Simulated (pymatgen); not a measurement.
# Cd₂SiO₄ seen with X-rays and with neutrons

Cd₂SiO₄, orthorhombic, space group Fddd (No. 70), with a = 6.018 Å, b = 9.836 Å and c = 11.923 Å (computed by DFT). Both patterns were computed from this one structure by kinematic theory, for Mo Kα₁ radiation (0.7093 Å) and neutrons of 2.52 Å (nuclear scattering alone). The axis Q = 4π sin θ/λ doesn’t depend on the wavelength, so lines of the same planes stand at the same place.

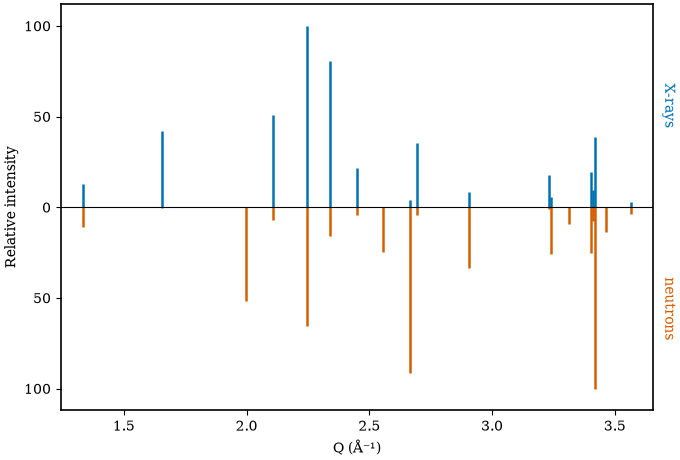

In the range that both cover, (131) (d = 2.799 Å) is the strongest line with X-rays and (135) (d = 1.837 Å) with neutrons. (222) goes from 4 % with X-rays to 91 % with neutrons. (202) goes from 81 % with X-rays to 16 % with neutrons. X-rays scatter from electrons, so Cd with 48 of them outweighs O with 8, and the atoms' scattering falls off towards high Q. Neutrons scatter from nuclei, without such a fall-off, and with scattering lengths that have nothing to do with the number of electrons: 4.9 fm for Cd, 4.1 fm for Si and 5.8 fm for O. The X-ray pattern was computed with the atoms at rest, the neutron pattern with B factors of 0.6 to 0.9 Å². Both patterns are scaled to their strongest line in the range shown; lines under about 2 % are missing. Whether Cd₂SiO₄ takes this structure at room conditions isn't tested here.

Measured cost of the runs behind these results (pymatgen, Cd2SiO4), all on 1 thread of Arm Neoverse V2, shared host:

| run | wall time |
| --- | --- |
| X-ray powder pattern | 1.3 s |
| neutron powder pattern | 1.3 s |
